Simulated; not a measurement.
**Zr: 6 runs along one coordinate**

System: Zr (R-3m, 1 atom in the cell).
Method: DFT, PBEsol, all-electron PAW with datasets made for the crystal, scalar-relativistic, no spin polarisation.

The 6 runs differ only in the geometry, by a strain of the cell at fixed fractional positions. Against run 4, the strain is εxx = −0.01 η, εxy = η, εxz = η, εyy = −0.01 η, εyz = η and εzz = −0.01 η. The structure derives from an entry of the Crystallography Open Database.

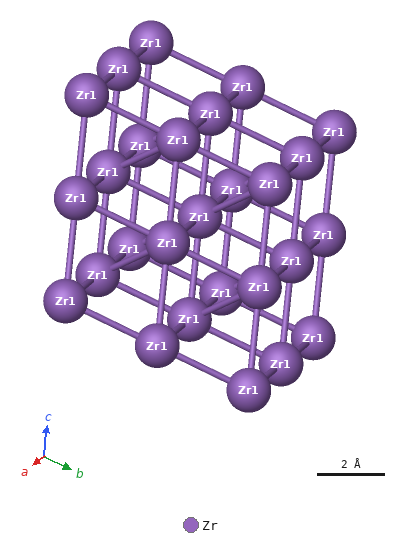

Figure 1. The structure of run 4 (ball-and-stick view of the cell of the calculation, repeated 2 × 2 × 2, seen slightly off an axis; atoms are numbered from 1 in the order of the input).

### Input of run 4
```yaml
crystal:
  lattice:
    - [-1.7919, 1.81, 1.81]
    - [1.81, -1.7919, 1.81]
    - [1.81, 1.81, -1.7919]
  atoms:
    - { symbol: Zr, position: [0.0, 0.0, 0.0] }
kpoints:
  mp_grid: { grid: [14, 14, 14] }
scf:
  occupations: { method: fermi_dirac, width: 0.08 }
hamiltonian:
  xc: pbesol
  pseudopotentials: { kind: all_electron, datasets: crystal }
output:
  forces: true
  stress: true
  eigenvalues: true
  efg: { contact_densities: true }
```

Command:
```bash
dft run input.yaml --threads 1 --pin off --max-ram 3072MiB --backend cpu --events-out ev --progress --plain --runs-dir out
```

Lattice vectors (Å) and fractional positions of run 4:
```
  -1.791900    1.810000    1.810000
   1.810000   -1.791900    1.810000
   1.810000    1.810000   -1.791900
Zr  0.000000  0.000000  0.000000
```

Run 5 differs from it as follows:
```diff
-    - [-1.7919, 1.81, 1.81]
-    - [1.81, -1.7919, 1.81]
-    - [1.81, 1.81, -1.7919]
+    - [-1.7738, 1.81, 1.81]
+    - [1.81, -1.7738, 1.81]
+    - [1.81, 1.81, -1.7738]
```

### Results, with one run withheld

```csv
run,strain parameter η (%),"free energy per atom, from the lowest run given (meV)",pressure (GPa)
1,−1.9901,3.50,−6.61
2,−1.4926,1.41,−6.65
3,−0.9951,0.00,−6.66
4,0.0000,0.04,−6.66
5,0.4975,?,?
6,0.9951,4.67,−6.61
```

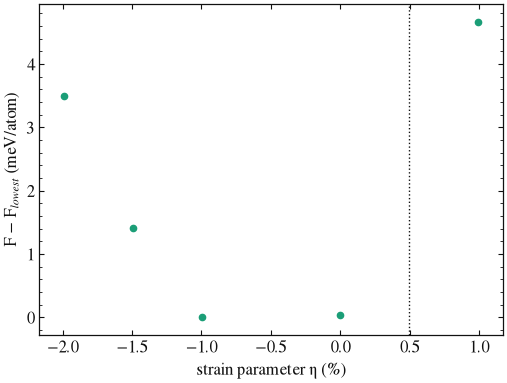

Figure 2. Free energy per atom of the runs given; the dotted line marks run 5.

Estimate the energy of run 5 from the others.

A cubic polynomial in the coordinate, fitted to the 5 runs given, misses them by at most 0.02 meV per atom. With x = η + 0.6965, it reads F = −0.39691 − 0.82265 x + 1.9393 x² + 0.18803 x³ (meV per atom). At run 5 it gives 1.71 meV per atom, and the run itself gives 1.75. The fit has its minimum at η = −0.4906 %.

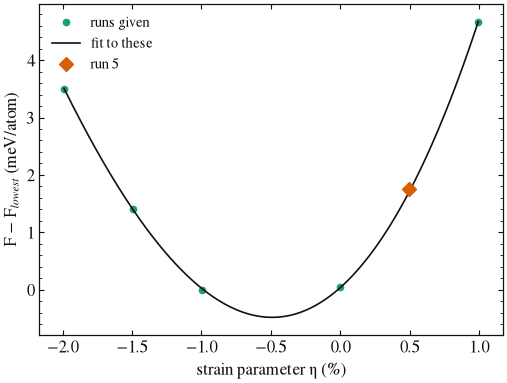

Figure 3. The fit and the withheld run.

### Output, shortened to warnings, some set-up lines, iterations and results (run 5)
```
Basis set: ecut = 240 eV, 201 PW (Γ), exchange–correlation on 32×32×32 points (8 copies of the dense FFT grid, shifted against one another)
Symmetry: 12 space group operations
k-points: 288 of 2744
Initial density: superposition of atomic densities (neutral atoms: chi_scale 0, normalization atom)
[...]
SCF iter   1: F=—  HF=-97871.921697 eV  |F-HF|=—  |Δ(HF+E_count)|=         —  Δρ=2.71e-2  dr2=2.45e-1  ethr=2.02e-3  ⟨swp⟩=2.8  Hψ=17139  notcnv=0
SCF iter   2: F=—  HF=-97871.862666 eV  |F-HF|=—  |Δ(HF+E_count)|=   5.90e-2  Δρ=1.58e-2  dr2=8.60e-2  ethr=2.02e-3  ⟨swp⟩=2.0  Hψ=6337  notcnv=0
SCF iter   3: F=—  HF=-97871.837407 eV  |F-HF|=—  |Δ(HF+E_count)|=   2.53e-2  Δρ=4.28e-3  dr2=4.27e-3  ethr=3.51e-5  ⟨swp⟩=2.0  Hψ=15340  notcnv=0
SCF iter   4: F=—  HF=-97871.837933 eV  |F-HF|=—  |Δ(HF+E_count)|=   5.26e-4  Δρ=5.73e-4  dr2=4.44e-5  ethr=3.51e-5  ⟨swp⟩=2.9  Hψ=5470  notcnv=0
SCF iter   5: F=—  HF=-97871.838008 eV  |F-HF|=—  |Δ(HF+E_count)|=   7.43e-5  Δρ=1.07e-4  dr2=3.03e-6  ethr=3.70e-7  ⟨swp⟩=2.9  Hψ=7681  notcnv=0
SCF iter   6: F=—  HF=-97871.838009 eV  |F-HF|=—  |Δ(HF+E_count)|=   1.53e-6  Δρ=4.75e-5  dr2=3.21e-7  ethr=2.52e-8  ⟨swp⟩=3.0  Hψ=6780  notcnv=0
SCF iter   7: F=-97871.838009 eV  HF=-97871.838009 eV  |F-HF|=7.55e-9  |Δ(HF+E_count)|=   9.27e-8  Δρ=8.65e-6  dr2=1.61e-8  ethr=2.67e-9  ⟨swp⟩=3.0  Hψ=6098  notcnv=0
SCF 1 converged in 7 iterations: F = -97871.838008 eV  dr2 = 1.61e-8
  Residual-converged pass: ⟨swp⟩=3.9  Hψ=6794  notcnv=0  max |occ|·‖R‖ = 3.7e-6 eV (tolerance 3.7e-6 eV)  dr2=1.65e-8  dr2_onsite=6.57e-9  max |Δocc| = 5.9e-9
SCF converged after 7 iterations
Free energy (F): -97871.838008 eV
Harris-Foulkes:  -97871.838008 eV  (|F-HF|=7.55e-9)
Internal energy: -97871.796976 eV  (E = F + TS)
E sigma→0 (E₀):  -97871.817492 eV
Entropy (-TS):   -0.041032 eV (-41.032 meV/atom)
Past the cutoff: the bands carry plane waves up to 1.75 times it, of which those up to 1.5 times it add -0.000189 eV an atom, each by itself; the spheres take 0.000183 eV an atom off the energy for waves past 1.75 times it
By the cutoff:   a pressure is off by up to 0.005 GPa (1.2 times the spheres' own share and the shells' term, over an atom's volume, and 0.004 GPa: a bound that held against runs at twice the plane waves)
Past the cutoffs: a stress includes 0.0007 GPa for waves and charges beyond them, in addition to the slope of what the spheres take
In the spheres:  the bands' charges fall short by 3.7e-7 e at most (sound up to 1e-3)
Fermi energy:    15.028251 eV
--- Per-component energies (eV) ---
  E_band       = -80.154011
  E_kinetic    = 181.382925
  E_local      = -461.733648  (includes V_loc(G=0)·N_el)
  E_nonlocal   = 63.187611
  E_hartree    = 229.668443
  E_xc         = -82.196011
  E_vxc        = -107.367387  (∫ρ·V_xc dr)
  E_paw        = -98400.599891  (= ΣΔE_a)
  E_vpaw       = -1855.716519  (= ΣTr[D̂ρ^β])
  E_ewald      = -1042.264695
  E_smearing   = -0.041032  (= −TS)
  E_closure    = 1640.758289  (closes the sum)
  Σ components = -97871.838008   (vs F -97871.838008, Δ=0.00e0)
  The terms above E_closure are by the made datasets' own strengths, without shells solved beside the bands.
--- Forces (eV/Å), atoms counted from 1 ---
  atom   1  Zr     0.00000000     0.00000000     0.00000000
  max |Σ_I F_I| component: 5.39e-33 eV/Å
--- Stress (GPa, compression-positive) ---
       -6.643831      -0.591282      -0.591282
       -0.591282      -6.643831      -0.591282
       -0.591282      -0.591282      -6.643831
  P = ⅓ Tr σ = -6.6438 GPa (-66.438 kbar)
--- PAW observables at the nuclei: V_zz in 10²¹ V/m², potentials from the cell's mean, atoms counted from 1 ---
  atom   1  Zr V_zz =    -1.925490   η = 0.0000   by run symmetry: allowed
            electrostatic potential = -5925.962520 V   contact ρ = 489789.278805 e/Å³
```

The program warns: the field gradients leave out spin–orbit coupling.

Time and hardware: 6 timed runs behind this took 5.1 to 6.6 s of wall time each (median 6.4 s), on one thread of Intel Xeon 6975P-C (Granite Rapids). The hosts were shared with other jobs. The program was a development build.
